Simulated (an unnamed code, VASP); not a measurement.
# Sr2CuO3 in two plane-wave programs, part 2 of 3

One calculation is typed for both programs; each brings its own data sets and cutoff. How far apart do they land?

VASP 6.6.1 and the unnamed code.

So far: The starting structure; the unnamed code: band structure, PBE.

**3. VASP: band structure, PBE**

Level of this step: PBE, spin-polarised from a ferromagnetic start (one magnetic atom a cell); plane waves and PAW (Sr_sv, Cu, O) (VASP).

The same cell, functional, mesh and smearing now go to VASP, with its own data sets and cutoff.

Lines of VASP's logs that name or quote its potential files are left out.

The input, INCAR:

```
SYSTEM = Sr2CuO3
PREC = Accurate
ENCUT = 460
EDIFF = 1E-06
NELM = 100
ISMEAR = 0
SIGMA = 0.03
LREAL = .FALSE.
ALGO = Normal
GGA = PE
NBANDS = 43
ISPIN = 2
MAGMOM = 0 0 0.6 0 0 0
LMAXMIX = 4
LORBIT = 11
LWAVE = .FALSE.
LCHARG = .FALSE.
KPAR = 4
```

The input, POSCAR:

```
Sr2CuO3
1.0
   -1.7516000000      1.9579500000      6.3581500000
    1.7516000000     -1.9579500000      6.3581500000
    1.7516000000      1.9579500000     -6.3581500000
Sr Cu O
2 1 3
Direct
    0.8521000000      0.3521000000      0.5000000000
    0.1479000000      0.6479000000      0.5000000000
    0.5000000000      0.0000000000      0.5000000000
    0.6547000000      0.1547000000      0.5000000000
    0.3453000000      0.8453000000      0.5000000000
    0.0000000000      0.0000000000      0.0000000000
```

The input, KPOINTS:

```
Automatic mesh
0
Gamma
8 8 8
0 0 0
```

The input, KPOINTS_OPT:

```
Line mode
8
Line-mode
Reciprocal
  0.00000000   0.00000000   0.00000000 GAMMA
 -0.26897354   0.26897354   0.26897354 X

 -0.26897354   0.26897354   0.26897354 X
 -0.49526626   0.49526626   0.04268082 L

 -0.49526626   0.49526626   0.04268082 L
 -0.50000000   0.50000000   0.00000000 T

 -0.50000000   0.50000000   0.00000000 T
 -0.75000000   0.25000000   0.25000000 W

 -0.75000000   0.25000000   0.25000000 W
 -0.50000000   0.00000000   0.50000000 R

 -0.50000000   0.00000000   0.50000000 R
 -0.73102646  -0.26897354   0.73102646 X1

 -0.73102646  -0.26897354   0.73102646 X1
 -0.50000000  -0.50000000   0.50000000 Z

 -0.50000000  -0.50000000   0.50000000 Z
  0.00000000   0.00000000   0.00000000 GAMMA

  0.00000000   0.00000000   0.00000000 GAMMA
 -0.27370728   0.27370728  -0.27370728 Y

 -0.27370728   0.27370728  -0.27370728 Y
 -0.50000000   0.00000000   0.00000000 S

 -0.50000000   0.00000000   0.00000000 S
 -0.75000000   0.25000000   0.25000000 W

 -0.50473374   0.50473374  -0.04268082 L1
 -0.27370728   0.27370728  -0.27370728 Y

 -0.72629272  -0.27370728   0.27370728 Y1
 -0.50000000  -0.50000000   0.50000000 Z
```

PAW data sets: Sr_sv, Cu and O (PBE family, release 64).

Command:

```
mpirun -np 4 vasp_std
```

Numbers of over 12 decimals in the logs are rounded to 6 here.

Log:

```text
[banner, memory and clock lines left out]
running    4 mpi-ranks, on    1 nodes
 distrk:  each k-point on    1 cores,    4 groups
 distr:  one band on    1 cores,    1 groups

 POSCAR found type information on POSCAR SrCuO
 POSCAR found :  3 types and       6 ions
 LDA part: xc-table for (Slater+PW92), standard interpolation
 POSCAR, INCAR and KPOINTS ok, starting setup
 FFT: planning ... GRIDC
 FFT: planning ... GRID_SOFT
 FFT: planning ... GRID
 WAVECAR not read
 entering main loop
       N       E                     dE             d eps       ncg     rms          rms(c)
DAV:   1     0.403029294654E+03    0.40303E+03   -0.20150E+04 16543   0.115E+03
DAV:   2     0.452280744478E+00   -0.40258E+03   -0.36015E+03 18102   0.319E+02
DAV:   3    -0.421186758826E+02   -0.42571E+02   -0.40644E+02 23037   0.102E+02
DAV:   4    -0.437925186067E+02   -0.16738E+01   -0.16464E+01 25552   0.177E+01
DAV:   5    -0.438420400091E+02   -0.49521E-01   -0.49462E-01 21854   0.261E+00    0.333E+01
DAV:   6    -0.428098600796E+02    0.10322E+01   -0.74589E+01 21631   0.110E+02    0.286E+01
DAV:   7    -0.344899090895E+02    0.83200E+01   -0.21894E+01 23503   0.653E+01    0.164E+01
DAV:   8    -0.351476665325E+02   -0.65776E+00   -0.62884E+00 22436   0.563E+01    0.778E+00
DAV:   9    -0.343437942755E+02    0.80387E+00   -0.32703E+00 22019   0.336E+01    0.176E+00
DAV:  10    -0.343456442799E+02   -0.18500E-02   -0.31656E-01 25202   0.662E+00    0.567E-01
DAV:  11    -0.343485008950E+02   -0.28566E-02   -0.20335E-02 22721   0.708E-01    0.462E-01
DAV:  12    -0.343480215559E+02    0.47934E-03   -0.21606E-03 26288   0.107E+00    0.225E-01
DAV:  13    -0.343482768517E+02   -0.25530E-03   -0.12618E-03 25377   0.844E-01    0.119E-01
DAV:  14    -0.343482818341E+02   -0.49824E-05   -0.36452E-04 24942   0.328E-01    0.849E-02
DAV:  15    -0.343482983474E+02   -0.16513E-04   -0.55595E-05 24289   0.974E-02    0.615E-02
DAV:  16    -0.343483057020E+02   -0.73546E-05   -0.14989E-05 22699   0.713E-02    0.308E-02
DAV:  17    -0.343483056032E+02    0.98842E-07   -0.59499E-06 20796   0.462E-02
   1 F= -.34348306E+02 E0= -.34348269E+02  d E =-.736853E-04  mag=     0.2480
 Start KPOINTS_OPT (optional k-point list driver)
k-point batch [1-95\104]
       N       E                     dE             ncg
DAV:   1     0.967024146942E+04   -0.10655E+06    16570
DAV:   2    -0.265036486005E+05   -0.36174E+05    18056
DAV:   3    -0.306192843647E+05   -0.41156E+04    22875
DAV:   4    -0.307938035453E+05   -0.17452E+03    24912
DAV:   5    -0.307980981409E+05   -0.42946E+01    22086
DAV:   6    -0.307981893468E+05   -0.91206E-01    22838
DAV:   7    -0.307981912389E+05   -0.18921E-02    22393
DAV:   8    -0.307981912634E+05   -0.24516E-04    19391
DAV:   9    -0.307981912642E+05   -0.73877E-06    13923
k-point batch [96-104\104]
       N       E                     dE             ncg
DAV:   1     0.109343984232E+06   -0.61044E+04     1583
DAV:   2     0.105907549961E+06   -0.34364E+04     1695
DAV:   3     0.105520704156E+06   -0.38685E+03     2163
DAV:   4     0.105502371748E+06   -0.18332E+02     2448
DAV:   5     0.105502058454E+06   -0.31329E+00     1965
DAV:   6     0.105502052592E+06   -0.58625E-02     2208
DAV:   7     0.105502052426E+06   -0.16614E-03     1965
DAV:   8     0.105502052423E+06   -0.26403E-05     1869
DAV:   9     0.105502052423E+06   -0.98793E-07     1194
```

From OUTCAR (step 3):

```text
ion  position               nearest neighbor table
   1  0.852  0.352  0.500-   4 2.51   6 2.57   6 2.57   5 2.63   5 2.63   5 2.63   5 2.63   3 3.23
                             3 3.23   3 3.23   3 3.23   2 3.69   2 3.69   2 3.69   2 3.69   2 3.76
   2  0.148  0.648  0.500-   5 2.51   6 2.57   6 2.57   4 2.63   4 2.63   4 2.63   4 2.63   3 3.23
                             3 3.23   3 3.23   3 3.23   1 3.69   1 3.69   1 3.69   1 3.69   1 3.76
   3  0.500  0.000  0.500-   6 1.96   6 1.96   4 1.97   5 1.97   2 3.23   2 3.23   2 3.23   2 3.23
                             1 3.23   1 3.23   1 3.23   1 3.23
   4  0.655  0.155  0.500-   3 1.97   1 2.51   2 2.63   2 2.63   2 2.63   2 2.63
   5  0.345  0.845  0.500-   3 1.97   2 2.51   1 2.63   1 2.63   1 2.63   1 2.63
   6  0.000  0.000  0.000-   3 1.96   3 1.96   2 2.57   2 2.57   1 2.57   1 2.57

  LATTYP: Found a body centered orthorhombic cell.
 ALAT       =     3.5032000000
 B/A-ratio  =     1.1178065768
 C/A-ratio  =     3.6299097968

 Subroutine GETGRP returns: Found  8 space group operations
 (whereof  8 operations were pure point group operations)

The static configuration has the point symmetry D_2h.

 Found     95 irreducible k-points:

   k-points           NKPTS =     95   k-points in BZ     NKDIM =     95   number of bands    NBANDS=     43

   dimension x,y,z NGX =    48 NGY =   48 NGZ =   48
   dimension x,y,z NGXF=    96 NGYF=   96 NGZF=   96

   ENCUT  =  460.0 eV  33.81 Ry    5.81 a.u.  12.03 12.03 12.03*2*pi/ulx,y,z

   NELECT =      49.0000    total number of electrons

 k-points in reciprocal lattice and weights: Automatic mesh
   0.00000000  0.00000000  0.00000000       0.002
   0.12500000  0.00000000  0.00000000       0.008
   0.25000000  0.00000000  0.00000000       0.008
   0.37500000  0.00000000  0.00000000       0.008
   0.50000000  0.00000000  0.00000000       0.004
   0.00000000  0.12500000  0.00000000       0.008
   0.12500000  0.12500000  0.00000000       0.016
   0.25000000  0.12500000  0.00000000       0.016
   0.37500000  0.12500000  0.00000000       0.016
[...]
-0.37500000 -0.37500000  0.37500000       0.004
   0.50000000  0.50000000  0.50000000       0.002

 average (electrostatic) potential at core
       1 -35.8148       2 -35.8148       3 -67.7801       4 -70.6299       5 -70.6299
       6 -71.0848

 E-fermi :   3.8376

 spin component 1
 k-point     1 :       0.0000    0.0000    0.0000
  band No.  band energies     occupation
    ...
     21       2.0084      1.00000
     22       2.1652      1.00000
     23       2.2455      1.00000
     24       2.2904      1.00000
     25       2.4829      1.00000
     26       5.4526      0.00000
     27       6.9793      0.00000
     28       7.6992      0.00000
     29       9.3784      0.00000
     30       9.4081      0.00000
    ...

 k-point     2 :       0.1250    0.0000    0.0000
  band No.  band energies     occupation
    ...
     21       1.9055      1.00000
     22       1.9480      1.00000
     23       2.2186      1.00000
     24       2.4355      1.00000
     25       2.8590      1.00000
     26       5.7492      0.00000
     27       7.1872      0.00000
     28       8.0132      0.00000
     29       9.3151      0.00000
     30       9.6080      0.00000
    ...

 k-point     3 :       0.2500    0.0000    0.0000
  band No.  band energies     occupation
    ...
     21       1.9692      1.00000
     22       2.0734      1.00000
     23       2.2077      1.00000
     24       2.3382      1.00000
     25       3.6492      1.00000
     26       6.5259      0.00000
     27       7.8004      0.00000
     28       8.6426      0.00000
     29       9.2483      0.00000
     30       9.8597      0.00000
    ...

 k-point     4 :       0.3750    0.0000    0.0000
  band No.  band energies     occupation
    ...
     20       1.2946      1.00000
     21       1.8306      1.00000
     22       2.2170      1.00000
     23       2.4125      1.00000
     24       2.4260      1.00000
     25       4.2012      0.00000
     26       7.5403      0.00000
     27       8.4536      0.00000
     28       8.9973      0.00000
     29       9.3289      0.00000
    ...

 k-point     5 :       0.5000    0.0000    0.0000
  band No.  band energies     occupation
    ...
     20       1.2149      1.00000
     21       1.7714      1.00000
     22       2.1930      1.00000
     23       2.5226      1.00000
     24       2.5307      1.00000
     25       4.3961      0.00000
     26       8.2313      0.00000
     27       8.6384      0.00000
     28       9.0172      0.00000
     29       9.1230      0.00000
    ...

 k-point     6 :       0.0000    0.1250    0.0000
  band No.  band energies     occupation
    ...
     21       1.8471      1.00000
     22       2.0280      1.00000
     23       2.2235      1.00000
     24       2.2910      1.00000
     25       2.3202      1.00000
     26       5.7932      0.00000
     27       7.2961      0.00000
     28       8.1578      0.00000
     29       9.4933      0.00000
     30       9.6263      0.00000
    ...

  Total        1.1661423      1.7287759      0.8114323      0.0000000      0.0000000      0.0000000
  in kB       21.4207585     31.7557221     14.9051230      0.0000000      0.0000000      0.0000000
  external PRESSURE =      22.6938679 kB  Pullay stress =       0.0000000 kB

  energy-cutoff  :      460.00
  volume of cell :       87.22
      direct lattice vectors                 reciprocal lattice vectors
    -1.751600000  1.957950000  6.358150000     0.000000000  0.255369136  0.078639227
     1.751600000 -1.957950000  6.358150000     0.285453300  0.000000000  0.078639227
     1.751600000  1.957950000 -6.358150000     0.285453300  0.255369136  0.000000000

 POSITION                                       TOTAL-FORCE (eV/Angst)
 -----------------------------------------------------------------------------------
      0.00000      1.95795      4.47741         0.000000      0.000000      0.142848
      1.75160      0.00000      1.88074        -0.000000     -0.000000     -0.142848
      0.00000      1.95795      0.00000        -0.000000      0.000000      0.000000
      0.00000      1.95795      1.96721        -0.000000     -0.000000      0.104190
      1.75160      0.00000      4.39094         0.000000      0.000000     -0.104190
      0.00000      0.00000      0.00000        -0.000000      0.000000      0.000000
 -----------------------------------------------------------------------------------
    total drift:                               -0.000000     -0.000000      0.000000

  FREE ENERGIE OF THE ION-ELECTRON SYSTEM (eV)
  ---------------------------------------------------
  free  energy   TOTEN  =       -34.3483056032 eV

  energy  without entropy=      -34.3482319179  energy(sigma->0) =      -34.34826876

 total charge
# of ion       s       p       d       tot
------------------------------------------
    1        2.011   5.807   0.252   8.071
    2        2.011   5.807   0.252   8.071
    3        0.409   0.410   9.116   9.934
    4        1.563   3.415   0.000   4.978
    5        1.563   3.415   0.000   4.978
    6        1.572   3.429   0.000   5.001
--------------------------------------------------
tot          9.128  22.284   9.621  41.033

 magnetization (x)
# of ion       s       p       d       tot
------------------------------------------
    1        0.000   0.000   0.000   0.001
    2        0.000   0.000   0.000   0.001
    3       -0.002   0.003   0.135   0.136
    4        0.001   0.025   0.000   0.026
    5        0.001   0.025   0.000   0.026
    6        0.003   0.044   0.000   0.047
--------------------------------------------------
tot          0.003   0.098   0.135   0.236

[... 6 further parts left out ...]
```

The run ends at a pressure of 2.27 GPa, with forces up to 0.14 eV/Å.

**4. Differences**

Known differences besides the PAW data sets themselves: the data sets hold 57 valence electrons in the unnamed code (default PAW (the set named soft_2) files) and 49 in VASP; the cutoff is 420 eV in the unnamed code and 460 eV in VASP; VASP leaves aspherical gradient terms in its spheres out (LASPH is not set), the unnamed code keeps them; site moments are counted in spheres of each program's own size. Total energies have different zeros and are not compared.

Both answers:

| quantity | unnamed code | VASP | difference |
| --- | --- | --- | --- |
| pressure (GPa) | 2.18 | 2.27 | -0.09 |
| total moment (μB) | 0.25 | 0.25 | 0.00 |
| moment on Cu3 (μB) | 0.14 | 0.14 | +0.01 |

Forces (eV/Å; atoms numbered as in POSCAR):

| atom | unnamed code x, y, z | VASP x, y, z |
| --- | --- | --- |
| Sr1 | 0.000, 0.000, 0.154 | 0.000, 0.000, 0.143 |
| Sr2 | 0.000, 0.000, -0.154 | 0.000, 0.000, -0.143 |
| Cu3 | 0.000, 0.000, 0.000 | 0.000, 0.000, 0.000 |
| O4 | 0.000, 0.000, 0.072 | 0.000, 0.000, 0.104 |
| O5 | 0.000, 0.000, -0.072 | 0.000, 0.000, -0.104 |
| O6 | 0.000, 0.000, 0.000 | 0.000, 0.000, 0.000 |

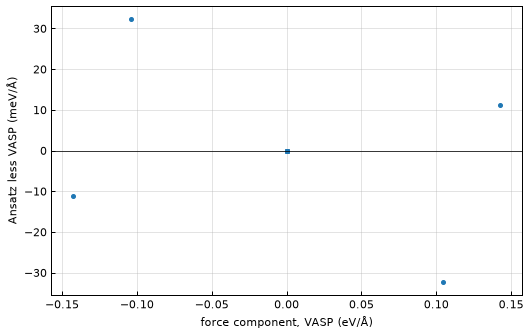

Difference of the force components against their size.

The forces differ by 11 meV/Å r.m.s., which is 19.4 % of the r.m.s. force of 0.06 eV/Å (both taken over all components). The unnamed code's pressure holds a Pulay correction of 0.44 GPa; VASP's holds none.

**5. VASP: band structure, r2SCAN**

Levels along a path test the potential and the projectors away from the mesh points.

Changes to INCAR since step 3:

```diff
@@ -9,3 +9,4 @@
 ALGO = Normal
-GGA = PE
+METAGGA = R2SCAN
+LASPH = .TRUE.
 NBANDS = 43
```

POSCAR is that of step 3.

KPOINTS is that of step 3.

KPOINTS_OPT is that of step 3.

Command:

```
mpirun -np 4 vasp_std
```

Log:

```text
[banner, memory and clock lines left out]
running    4 mpi-ranks, on    1 nodes
[...]
|                                                                             |
|               ----> ADVICE to this user running VASP <----                  |
|                                                                             |
|     You enforced a specific xc type in the INCAR file but a different       |
|     [... a line on the potential file left out ...]
|     I HOPE YOU KNOW WHAT YOU ARE DOING!                                     |
|                                                                             |

 LDA part: xc-table for (None), standard interpolation
 POSCAR, INCAR and KPOINTS ok, starting setup
[...]
entering main loop
       N       E                     dE             d eps       ncg     rms          rms(c)
DAV:   1     0.361129677473E+03    0.36113E+03   -0.20614E+04 16535   0.118E+03
DAV:   2    -0.504522277230E+02   -0.41158E+03   -0.36828E+03 18102   0.327E+02
[...]
1 F= -.72847611E+02 E0= -.72847611E+02  d E =-.274251E-13  mag=     0.2501
 Start KPOINTS_OPT (optional k-point list driver)
k-point batch [1-95\104]
       N       E                     dE             ncg
DAV:   1     0.822141733560E+04   -0.10800E+06    16568
DAV:   2    -0.293901068887E+05   -0.37612E+05    17987
DAV:   3    -0.336243901599E+05   -0.42343E+04    22838
DAV:   4    -0.337966560793E+05   -0.17227E+03    24877
DAV:   5    -0.338009087538E+05   -0.42527E+01    22255
DAV:   6    -0.338010056536E+05   -0.96900E-01    22815
DAV:   7    -0.338010079103E+05   -0.22567E-02    22474
DAV:   8    -0.338010079388E+05   -0.28524E-04    19162
DAV:   9    -0.338010079396E+05   -0.83425E-06    13812
k-point batch [96-104\104]
       N       E                     dE             ncg
DAV:   1     0.109218051241E+06   -0.62303E+04     1575
DAV:   2     0.105636920750E+06   -0.35811E+04     1690
DAV:   3     0.105236188321E+06   -0.40073E+03     2139
DAV:   4     0.105218099217E+06   -0.18089E+02     2408
DAV:   5     0.105217705835E+06   -0.39338E+00     1976
DAV:   6     0.105217697929E+06   -0.79060E-02     2208
DAV:   7     0.105217697678E+06   -0.25142E-03     2000
DAV:   8     0.105217697674E+06   -0.31972E-05     1896
DAV:   9     0.105217697674E+06   -0.10055E-06     1256
```

Parts of OUTCAR (step 5):

```text
  Total       -0.1184589     -0.1789907     -0.9445919      0.0000000      0.0000000      0.0000000
  in kB       -2.1759612     -3.2878631    -17.3511197      0.0000000      0.0000000      0.0000000
  external PRESSURE =      -7.6049813 kB  Pullay stress =       0.0000000 kB

 POSITION                                       TOTAL-FORCE (eV/Angst)
 -----------------------------------------------------------------------------------
      0.00000      1.95795      4.47741         0.000000     -0.000000      0.165828
      1.75160      0.00000      1.88074        -0.000000      0.000000     -0.165828
      0.00000      1.95795      0.00000         0.000000      0.000000     -0.000000
      0.00000      1.95795      1.96721        -0.000000      0.000000     -0.074181
      1.75160      0.00000      4.39094        -0.000000      0.000000      0.074181
      0.00000      0.00000      0.00000         0.000000      0.000000      0.000000
 -----------------------------------------------------------------------------------
    total drift:                               -0.000000     -0.000000      0.000000

  FREE ENERGIE OF THE ION-ELECTRON SYSTEM (eV)
  ---------------------------------------------------
  free  energy   TOTEN  =       -72.8476107872 eV

  energy  without entropy=      -72.8476107872  energy(sigma->0) =      -72.84761079

 magnetization (x)
# of ion       s       p       d       tot
------------------------------------------
    1        0.000   0.000  -0.000  -0.000
    2        0.000   0.000  -0.000  -0.000
    3       -0.004   0.003   0.155   0.154
    4        0.001   0.023   0.000   0.024
    5        0.001   0.023   0.000   0.024
    6        0.003   0.041   0.000   0.044
--------------------------------------------------
tot          0.002   0.089   0.155   0.246

[... 2 parts as in an earlier step ...]

[... 1 further part left out ...]
[key lines of the parts left out:]
E-fermi :   3.7716
```

The run ends at a pressure of -0.76 GPa, with forces up to 0.17 eV/Å.

[end of part 2 of 3]

[Lines on the potential files, build, host, timing and source positions are cut from VASP's logs without a mark.]

[Logs are printed without paths, hosts, clocks, repeated set-up lines and the standing remarks that a program may print on its own settings, such as how far it seeks lower states.]

[Hosts, paths, dates, database ids (printed as entryN), source tags and the programs' standing remarks are cut or masked in the printed files.]
